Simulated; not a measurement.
# The crystal structure of Mg₂Si

Mg₂Si (space group Fm3̄m, No. 225), with a = 6.326 Å. This is the relaxed structure, by PBEsol.

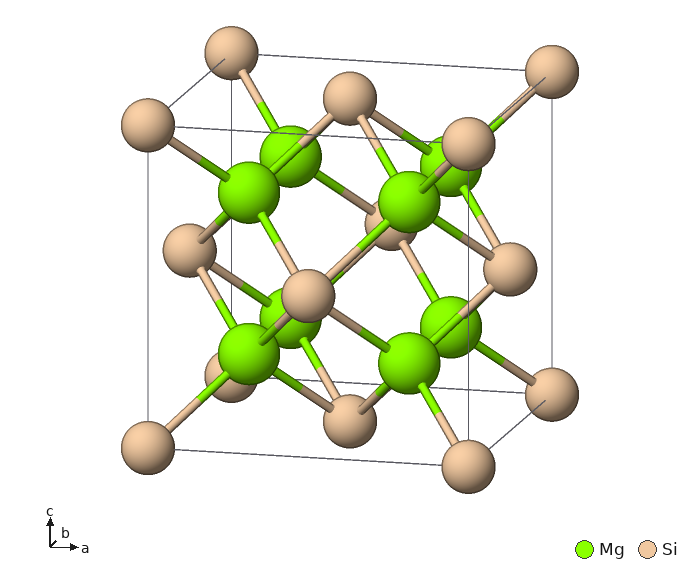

The frame is the conventional cell.

Around each Mg lie four Si, at the corners of a regular tetrahedron, 2.74 Å away. The MgSi₄ tetrahedra share edges and corners with one another. Each Si is bound to eight Mg. The bonds link all atoms into one three-dimensional net.

With 4 formula units in a cell of 253.2 Å³ the density is 2.01 g/cm³.

The run (cell relaxation, PBEsol, Mg2Si, 3 atoms, k-mesh 8×8×8, cutoff 1142.9 eV) took 5.3 s on 4 threads of Arm Neoverse V2, shared host.
